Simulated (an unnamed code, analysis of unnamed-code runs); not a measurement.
## The vacancy V_C (C site 1) in SiC (P6_3mc) at charge 0

One charge state (0) of a vacancy in SiC (P6_3mc), run in a cell of 256 host atoms with 1 C taken out.

Calculated with the unnamed code; plane-wave PAW DFT, PBE; relaxation and single points of a defect supercell.

## (1) The structure

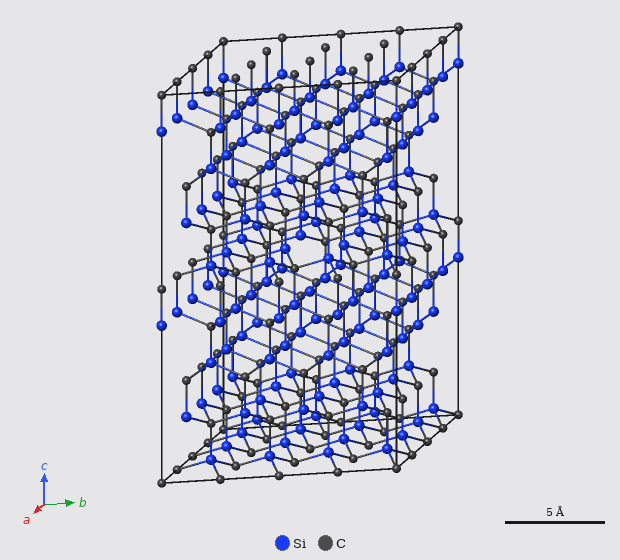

The cell as given, slightly off an axis (silicon blue, carbon dark grey). Bonds to atoms that aren't drawn are left out. Some periodic images of atoms are drawn too.

The cell holds 255 atoms: 128 Si and 127 C. Its edges and angles: a = 12.377 Å, b = 12.377 Å, c = 20.258 Å, α = 90.0°, β = 90.0°, γ = 120.0°. It derives from SiC (space group P6_3mc). Nearest the centre at fractional (0.667, 0.583, 0.469): Si227 at 1.89 Å, Si243 at 1.89 Å, Si164 at 1.89 Å, Si163 at 1.90 Å, C236 at 3.09 Å, C252 at 3.09 Å, C172 at 3.09 Å, C231 at 3.09 Å.

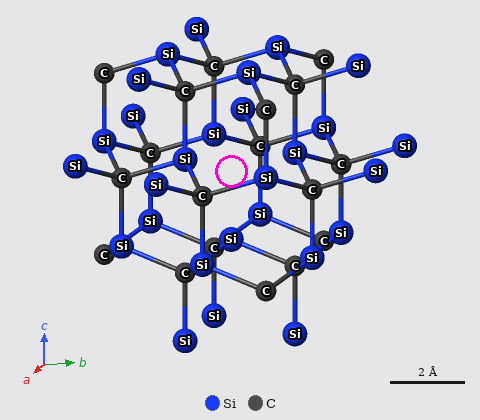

The atoms within 5 Å of the centre. A ring marks the centre wherever it is empty.

Known beforehand: the electronic dielectric constant, (7.02, 7.02, 7.32), and the static one, (10.34, 10.34, 11.03), computed on the host (DFPT, PBE).

The cell's shortest repeat is 12.4 Å.

The run is spin-polarised, with the moment locked to 2 μB.

## (2) Geometry, PBE

Each atom starts 0.05 Å or so off its site in a random direction: a symmetric start keeps its symmetry, and would miss off-centre moves and Jahn–Teller distortions. Forces are taken at the zone centre alone. The moment is locked at 2 μB to get this spin state; other moments, where tried, are runs of their own.

Input file q0_M2.relax_smeared/input.yaml:

```yaml
crystal:
  lattice:
    - [12.3765506, 1.2e-07, 0.0]
    - [-6.1882754, 10.71840718, 0.0]
    - [0.0, 0.0, 20.25839742]
  atoms:
    - { symbol: Si, position: [0.0, 0.0, 0.24992429] }
    - { symbol: Si, position: [0.08333333, 0.16666667, 0.1249519] }
[... 1 atom line left out ...]
    - { symbol: Si, position: [0.0, 0.0, 0.49992429] }
[... 31 atom lines left out ...]
    - { symbol: Si, position: [0.0, 0.5, 0.49992429] }
[... 15 atom lines left out ...]
    - { symbol: Si, position: [0.0, 0.75, 0.49992429] }
[... 1 atom line left out ...]
    - { symbol: C, position: [0.0, 0.75, 0.34365169] }
[... 6 atom lines left out ...]
    - { symbol: C, position: [0.0, 0.75, 0.59365169] }
[... 21 atom lines left out ...]
    - { symbol: Si, position: [0.41666667, 0.33333333, 0.3749519] }
    - { symbol: Si, position: [0.25, 0.25, 0.49992429] }
[... 3 atom lines left out ...]
    - { symbol: C, position: [0.41666667, 0.33333333, 0.46897211] }
[... 1 atom line left out ...]
    - { symbol: Si, position: [0.33333333, 0.41666667, 0.6249519] }
[... 8 atom lines left out ...]
    - { symbol: Si, position: [0.41666667, 0.58333333, 0.3749519] }
    - { symbol: Si, position: [0.25, 0.5, 0.49992429] }
[... 3 atom lines left out ...]
    - { symbol: C, position: [0.41666667, 0.58333333, 0.46897211] }
[... 42 atom lines left out ...]
    - { symbol: Si, position: [0.66666667, 0.33333333, 0.3749519] }
    - { symbol: Si, position: [0.5, 0.25, 0.49992429] }
[... 1 atom line left out ...]
    - { symbol: C, position: [0.5, 0.25, 0.34365169] }
[... 1 atom line left out ...]
    - { symbol: C, position: [0.66666667, 0.33333333, 0.46897211] }
[... 1 atom line left out ...]
    - { symbol: Si, position: [0.58333333, 0.41666667, 0.6249519] }
[... 2 atom lines left out ...]
    - { symbol: C, position: [0.5, 0.25, 0.59365169] }
[... 5 atom lines left out ...]
    - { symbol: Si, position: [0.66666667, 0.58333333, 0.3749519] }
    - { symbol: Si, position: [0.5, 0.5, 0.49992429] }
[... 1 atom line left out ...]
    - { symbol: C, position: [0.5, 0.5, 0.34365169] }
[... 2 atom lines left out ...]
    - { symbol: Si, position: [0.58333333, 0.66666667, 0.6249519] }
[... 2 atom lines left out ...]
    - { symbol: C, position: [0.5, 0.5, 0.59365169] }
[... 5 atom lines left out ...]
    - { symbol: Si, position: [0.66666667, 0.83333333, 0.3749519] }
    - { symbol: Si, position: [0.5, 0.75, 0.49992429] }
[... 1 atom line left out ...]
    - { symbol: C, position: [0.5, 0.75, 0.34365169] }
[... 1 atom line left out ...]
    - { symbol: C, position: [0.66666667, 0.83333333, 0.46897211] }
[... 4 atom lines left out ...]
    - { symbol: C, position: [0.5, 0.75, 0.59365169] }
[... 6 atom lines left out ...]
    - { symbol: Si, position: [0.75, 0.0, 0.49992429] }
[... 15 atom lines left out ...]
    - { symbol: Si, position: [0.75, 0.25, 0.49992429] }
[... 5 atom lines left out ...]
    - { symbol: Si, position: [0.83333333, 0.41666667, 0.6249519] }
[... 6 atom lines left out ...]
    - { symbol: Si, position: [0.75, 0.5, 0.24992429] }
[... 1 atom line left out ...]
    - { symbol: Si, position: [0.91666667, 0.58333333, 0.3749519] }
    - { symbol: Si, position: [0.75, 0.5, 0.49992429] }
[... 1 atom line left out ...]
    - { symbol: C, position: [0.75, 0.5, 0.34365169] }
[... 1 atom line left out ...]
    - { symbol: C, position: [0.91666667, 0.58333333, 0.46897211] }
[... 1 atom line left out ...]
    - { symbol: Si, position: [0.83333333, 0.66666667, 0.6249519] }
[... 2 atom lines left out ...]
    - { symbol: C, position: [0.75, 0.5, 0.59365169] }
[... 3 atom lines left out ...]
    - { symbol: Si, position: [0.75, 0.75, 0.24992429] }
[... 1 atom line left out ...]
    - { symbol: Si, position: [0.91666667, 0.83333333, 0.3749519] }
    - { symbol: Si, position: [0.75, 0.75, 0.49992429] }
[... 1 atom line left out ...]
    - { symbol: C, position: [0.75, 0.75, 0.34365169] }
[... 1 atom line left out ...]
    - { symbol: C, position: [0.91666667, 0.83333333, 0.46897211] }
[... 1 atom line left out ...]
    - { symbol: Si, position: [0.83333333, 0.91666667, 0.6249519] }
[... 2 atom lines left out ...]
    - { symbol: C, position: [0.75, 0.75, 0.59365169] }
[... 2 atom lines left out ...]
    - { symbol: C, position: [0.91666667, 0.83333333, 0.96897211] }
  host:
    repeats: [4, 4, 2]
    atoms:
      - { symbol: Si, position: [0.0, 0.0, 0.49984858] }
      - { symbol: Si, position: [0.33333333, 0.66666667, 0.24990381] }
      # ... 6 more atoms of the perfect host
basis:
  ecutwfc: 420
  xc_grid: 2
hamiltonian:
  xc: pbe
kpoints:
  mp_grid: { grid: [1, 1, 1] }
magnetization:
  spin_polarized: true
  initial_magnetization: 2
  spin_locking: { lock_magnetization: hard }
scf:
  occupations: { method: fermi_dirac, width: 0.01 }
  max_iter: 100
output:
  forces: true
  charged_corrections:
    epsilon: [7.02, 7.02, 7.32]
    static_epsilon: [10.34, 10.34, 11.03]
    defect_position: [0.666667, 0.583333, 0.468972]
relax:
  f_tol: 0.01
  max_steps: 80
  random_displacement: { amplitude: 0.05, seed: 8812 }
checkpoint:
  write: "../q0_M2.relax_smeared.run"
  compress: false
  write_wavefunctions: true
  write_every: 100000
```

Launch:

```
dft run input.yaml --threads 12 --pin off --max-ram 56524MiB --backend cuda --events-out ev --progress --plain --runs-dir out
```

Numbers of over 12 decimals in the logs are rounded to 6 here.

Output:

```text
[... repeated set-up lines and file paths are left out, and long positions are rounded to six places ...]
Engine: dft, aarch64-unknown-linux-gnu
[...]
Pseudopotential: Si, paw, valence charge 4, recommended cutoff 420 eV (normal), Si.paw
Pseudopotential: C, paw, valence charge 4, recommended cutoff 420 eV (normal), C.paw
Functional definition: PBE
[...]
Crystal: 255 atoms, lattice volume = 2687.416 Å³
Basis set: ecut = 420 eV, 52633 PW (Γ), exchange–correlation on 180×180×288 points (8 copies of the dense FFT grid, shifted against one another)
Bands: 766, of which v1, the nominal top of the filled ones, is band 510 counted from 1 (509 counted from 0)
[...]
k-points: 1
[...]
Functional: x = pbe(κ = 0.804, μ = 0.219515), c = pbe(β = 0.066725)
[...]
SCF 1 converged in 11 iterations: F = -113285.314396 eV  dr2 = 1.44e-7
[...]
relax step   1: F+E_penalty+E_count = -113285.31439624 eV  Δ(F+E_penalty+E_count) = +0.000e0 eV  max|allowed force component| = 2.447e0 eV/Å  Δτ_max = 0.0000 Å  (11 SCF iters, dr2 threshold 2.50e-6 eV [...]
[... the SCF cycles and remarks between the steps are left out from here to the last step ...]
relax step   8: F+E_penalty+E_count = -113293.12334007 eV  Δ(F+E_penalty+E_count) = -2.094e-4 eV  max|allowed force component| = 8.412e-3 eV/Å  Δτ_max = 0.0030 Å  (6 SCF iters, accepted)
relax step  11: F+E_penalty+E_count = -113293.12345303 eV  Δ(F+E_penalty+E_count) = -2.966e-5 eV  max|allowed force component| = 6.011e-3 eV/Å  Δτ_max = 0.0031 Å  (6 SCF iters, accepted)
[...]
relax step  17: F+E_penalty+E_count = -113293.12459737 eV  Δ(F+E_penalty+E_count) = -2.061e-4 eV  max|allowed force component| = 1.265e-2 eV/Å  Δτ_max = 0.0069 Å  (6 SCF iters, accepted)
[...]
SCF 19 converged in 6 iterations: F = -113293.124702 eV  dr2 = 5.41e-9
[...]
```

It took 37 s on 1 × NVIDIA GB200 with 12 threads of Arm Neoverse V2, shared host; peak memory 3.5 GiB.

Relaxation path:

| step | energy less that of the first step (eV) | largest force component (eV/Å) |
| --- | --- | --- |
| 1 | 0.0000 | 2.4474 |
| 5 | -7.7039 | 0.6615 |
| 9 | -7.8090 | 0.0050 |
| 13 | -7.8093 | 0.0268 |
| 17 | -7.8102 | 0.0127 |
| 19 | -7.8103 | 0.0060 |

Relaxation step 5 was tried and not accepted.

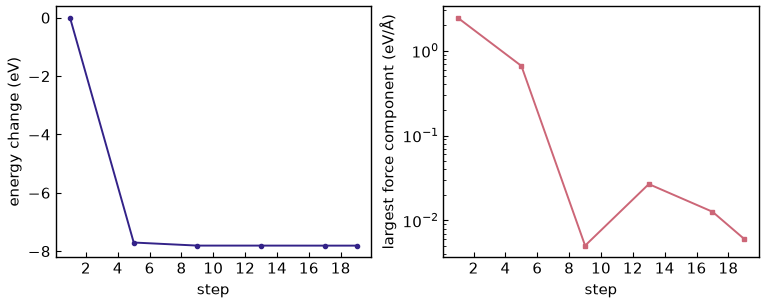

Energy and largest force along the relaxation.

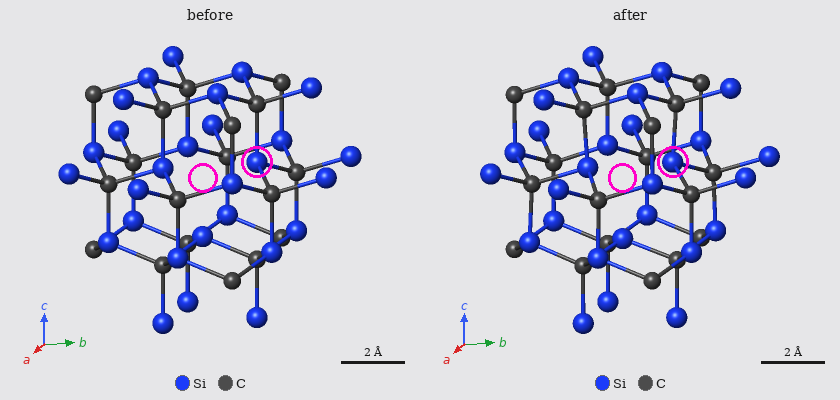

Before and after: the atoms that start within 5 Å of the centre. Si243, which moves most, is ringed if it is among them. A ring with no atom in it marks the empty centre.

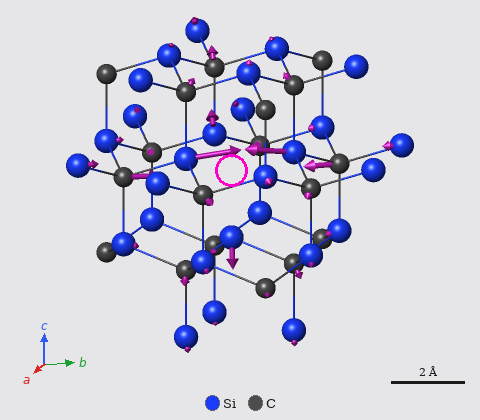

Displacements in the relaxation from the typed sites near the centre, exaggerated, the mean shift taken out; the longest in the cell stands for 0.15 Å. A ring marks the centre wherever it is empty.

The atoms that moved most (Å, from the sites as typed, ahead of the random displacement, the mean shift of all atoms taken out):

| atom | dx | dy | dz | length |
| --- | --- | --- | --- | --- |
| Si243 | 0.100 | -0.108 | 0.024 | 0.149 |
| Si227 | -0.036 | 0.140 | 0.025 | 0.147 |
| C152 | -0.043 | 0.085 | -0.001 | 0.095 |
| C183 | 0.051 | -0.080 | -0.001 | 0.095 |
| Si163 | 0.011 | 0.006 | -0.070 | 0.071 |
| Si164 | -0.037 | -0.017 | 0.044 | 0.060 |
| C172 | -0.022 | -0.012 | 0.041 | 0.048 |
| Si195 | 0.021 | -0.028 | 0.002 | 0.035 |

The largest force component ends at 0.0060 eV/Å, within the tolerance of 0.01 eV/Å. The energy fell by 7.81 eV, counted from the randomly displaced start.

Neighbours of the ideal centre at the end:

| atom | distance (Å) |
| --- | --- |
| Si243 | 1.805 |
| Si227 | 1.806 |
| Si164 | 1.946 |
| Si163 | 1.976 |
| C152 | 2.996 |
| C183 | 3.003 |
| C236 | 3.099 |
| C252 | 3.101 |
| C88 | 3.105 |
| C247 | 3.107 |
| C231 | 3.107 |
| C104 | 3.114 |
| C166 | 3.117 |
| C229 | 3.132 |
| C245 | 3.136 |
| C172 | 3.141 |

## (3) Levels and charges at this geometry

The relaxed structure is kept and the sampling changed to a 2×2×2 shifted mesh. This run also reports how far each state near the gap is spread, and the spin density at the nuclei.

The sampling is now a 2×2×2 shifted mesh.

Input file q0_M2.point/input.yaml:

```yaml
crystal:
  checkpoint: "../q0_M2.relax_smeared.run"
  host: checkpoint
basis:
  ecutwfc: 420
  xc_grid: 2
hamiltonian:
  xc: pbe
kpoints:
  mp_grid: { grid: [2, 2, 2], shift: [0.5, 0.5, 0.5] }
magnetization:
  spin_polarized: true
  initial_magnetization: 2
  spin_locking: { lock_magnetization: hard }
scf:
  occupations: { method: fermi_dirac, width: 0.01 }
  max_iter: 100
output:
  forces: true
  eigenvalues: true
  charged_corrections:
    epsilon: [7.02, 7.02, 7.32]
    static_epsilon: [10.34, 10.34, 11.03]
    defect_position: [0.666667, 0.583333, 0.468972]
  eigenstates: { localisation: true }
  populations: true
  efg: {}
  band_densities: [{ bands: [v1, v1] }, { bands: [c1, c1] }]
  write_density: true
  write_potential: true
  volumetric_format: npy
  elf: true
checkpoint:
  read: "../q0_M2.relax_smeared.run"
  write: "../q0_M2.point.run"
  compress: false
  write_wavefunctions: false
  write_every: 100000
```

Output:

```text
crystal.checkpoint: the structure is that of <dir>, a `relax` run, at its step 19: its result, under pbe at a charge of 0 e; 255 atoms read, 0 with a starting moment; crystal.structure_sha256 for this [...]
[...]
Crystal: 255 atoms, lattice volume = 2687.416 Å³
Basis set: ecut = 420 eV, 52633 PW (Γ), exchange–correlation on 180×180×288 points (8 copies of the dense FFT grid, shifted against one another)
Bands: 766, of which v1, the nominal top of the filled ones, is band 510 counted from 1 (509 counted from 0)
[...]
spin=Collinear: Resta preconditioning applied to the charge; magnetization (m = ρ↑ − ρ↓) channel mixes plain (no charge-response kernel on spin).
SCF iter   2: F=—  HF=-113301.061070 eV  |F-HF|=—  |Δ(HF+E_count)|=   2.92e-2  Δρ=7.64e-4 (↑7.64e-4 ↓7.52e-4)  dr2=5.61e-2  dr2_m=4.74e-4  M=2.000 μB ∫|m|=2.117 μB  β_m=0.50  ethr=1.52e-5  ⟨swp⟩=2.8   [...]
[...]
SCF iter   4: F=—  HF=-113301.048808 eV  |F-HF|=—  |Δ(HF+E_count)|=   7.77e-4  Δρ=4.34e-5 (↑4.34e-5 ↓4.13e-5)  dr2=1.72e-4  dr2_m=1.08e-6  M=2.000 μB ∫|m|=2.113 μB  β_m=0.84  ethr=3.34e-7  ⟨swp⟩=2.1   [...]
SCF iter   5: F=—  HF=-113301.051619 eV  |F-HF|=—  |Δ(HF+E_count)|=   2.81e-3  Δρ=8.50e-6 (↑7.89e-6 ↓8.50e-6)  dr2=7.28e-6  dr2_m=6.62e-8  M=2.000 μB ∫|m|=2.112 μB  β_m=0.87  ethr=1.69e-8  ⟨swp⟩=2.0   [...]
[...]
SCF 1 converged in 7 iterations: F = -113301.051092 eV  dr2 = 2.95e-8
[...]
SCF converged after 7 iterations
[...]
spilling = 0.009731 (of n_electrons = 1020.000000)
--- Band densities, each state counted as filled ---
[...]
```

Wall time 54 s (1 × NVIDIA GB200 with 12 threads); peak memory 9.8 GiB; 7.9 min of CPU time.

Under PBE at a 2×2×2 shifted mesh the largest force component on this structure is 0.16 eV/Å, so it isn't at rest in these settings.

From eigenstates.tsv, first k-point; energies on the run's zero. The participation number counts the atoms that a state is spread over, of 255; bands count from 0.

| spin | band | energy (eV) | occupation | participation | largest share on | share |
| --- | --- | --- | --- | --- | --- | --- |
| down | 503 | 8.916 | 1.00 | 170.8 | C135 | 0.01 |
| down | 504 | 8.936 | 1.00 | 159.1 | C175 | 0.02 |
| down | 505 | 8.971 | 1.00 | 160.7 | C198 | 0.01 |
| down | 506 | 9.000 | 1.00 | 172.7 | C8 | 0.01 |
| down | 507 | 9.091 | 1.00 | 183.3 | C16 | 0.01 |
| down | 508 | 9.121 | 1.00 | 179.3 | C16 | 0.01 |
| down | 509 | 11.260 | 0.00 | 14.4 | Si163 | 0.19 |
| down | 510 | 11.402 | 0.00 | 12.3 | Si164 | 0.23 |
| down | 511 | 11.641 | 0.00 | 11.8 | Si227 | 0.20 |
| down | 512 | 12.117 | 0.00 | 234.3 | Si11 | 0.01 |
| down | 513 | 12.139 | 0.00 | 232.6 | Si163 | 0.01 |
| up | 505 | 8.967 | 1.00 | 160.1 | C198 | 0.01 |
| up | 506 | 8.993 | 1.00 | 167.0 | C8 | 0.01 |
| up | 507 | 9.085 | 1.00 | 180.3 | C16 | 0.01 |
| up | 508 | 9.116 | 1.00 | 174.3 | C16 | 0.01 |
| up | 509 | 10.622 | 1.00 | 14.1 | Si163 | 0.16 |
| up | 510 | 10.764 | 1.00 | 10.7 | Si164 | 0.23 |
| up | 511 | 11.457 | 0.00 | 11.4 | Si227 | 0.19 |
| up | 512 | 12.101 | 0.00 | 240.6 | Si163 | 0.01 |
| up | 513 | 12.116 | 0.00 | 238.3 | Si227 | 0.01 |
| up | 514 | 12.255 | 0.00 | 248.2 | Si163 | 0.01 |
| up | 515 | 12.286 | 0.00 | 224.7 | Si43 | 0.01 |

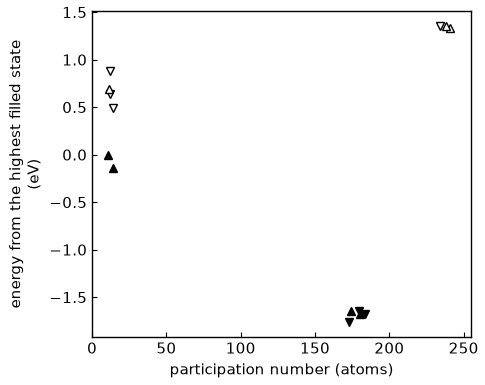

States next to the filling edge at the first k-point: energy against spread. Filled marks are occupied, open marks empty; triangles up and down are the spins.

Under PBE at the first k-point of a 2×2×2 shifted mesh, the highest filled state is spin up, spread over 11 of 255 atoms, and the lowest empty one, 0.50 eV above it, is spin down, spread over 14 of 255 atoms.

The largest moments in the atoms' spheres: Si164 0.10, Si163 0.10, Si227 0.03, Si243 0.03, C172 0.03, C231 0.03 μB.

Isotropic hyperfine couplings from the contact spin densities (Fermi contact term with core polarisation, no dipolar part), the largest:

| atom | isotope | distance from the centre (Å) | contact spin density (e/Å³) | A (MHz) |
| --- | --- | --- | --- | --- |
| Si164 | 29Si | 1.95 | 2.99 | -196.6 |
| Si163 | 29Si | 1.98 | 2.59 | -170.7 |
| Si227 | 29Si | 1.81 | 0.858 | -56.5 |
| Si243 | 29Si | 1.80 | 0.731 | -48.1 |
| C231 | 13C | 3.11 | 0.203 | 16.9 |
| C247 | 13C | 3.11 | 0.200 | 16.6 |
| Si100 | 29Si | 4.78 | 0.232 | -15.3 |
| C172 | 13C | 3.14 | 0.183 | 15.3 |
| Si84 | 29Si | 4.78 | 0.220 | -14.5 |
| Si90 | 29Si | 4.79 | 0.219 | -14.4 |

## (4) Results

```yaml
charge: 0
total_moment: 2.00 μB, locked in the input
energy_over_the_lowest_state_of_this_charge_uncorrected: 0.28 eV
energy_gained_in_the_first_finished_relaxation_of_this_state_as_set_up: 7.81 eV, from the randomly displaced start
largest_displacement_from_the_ideal_sites: 0.15 Å
atoms_nearest_to_the_centre: Si 1.80, Si 1.81, Si 1.95, Si 1.98, C 3.00, C 3.00 Å
highest_filled_state_at_the_first_k_point: spin up, spread over 11 of 255 atoms
lowest_empty_state_at_the_first_k_point: 0.50 eV above it, spin down, spread over 14 of 255 atoms
```

**Reading.** At charge 0 the cell relaxes by 7.81 eV from its start (a figure that depends in part on that start) in its first finished relaxation; after the last one (PBE) atoms stand up to 0.15 Å from the ideal sites; at the first k-point the highest filled state is spread over 11 of 255 atoms and the lowest empty one lies 0.50 eV above it. place-levels (PBE) holds charge 0 at 0 μB (lowest) and 2 μB (0.28 eV over the lowest), and puts (0/−1) at 2.08 eV above the valence top, with a gap of 2.23 eV. Another run of this charge, with another spin or start, lies 0.28 eV lower under PBE at a 2×2×2 shifted mesh, so this is not the ground state. The energy fell by 7.810 eV from the randomly displaced start; against the sites as typed, Si243 ends farthest off, by 0.15 Å, once the mean shift is taken out. Keep in mind: PBE makes the gap too small and tends to spread out bound carriers; force components of up to 0.16 eV/Å remain in a run at the final settings.

[Logs are printed without paths, hosts, clocks, repeated set-up lines and the standing remarks that a program may print on its own settings, such as how far it seeks lower states.]

[Hosts, paths, dates, database ids (printed as entryN), source tags and the programs' standing remarks are cut or masked in the printed files.]

[A defect's name tells the site on which it was built; relaxed atoms can leave that site.]

[For some hosts the program warned that the k-mesh of the response run may be too coarse for force constants and the static dielectric constant; such warnings are not shown here.]
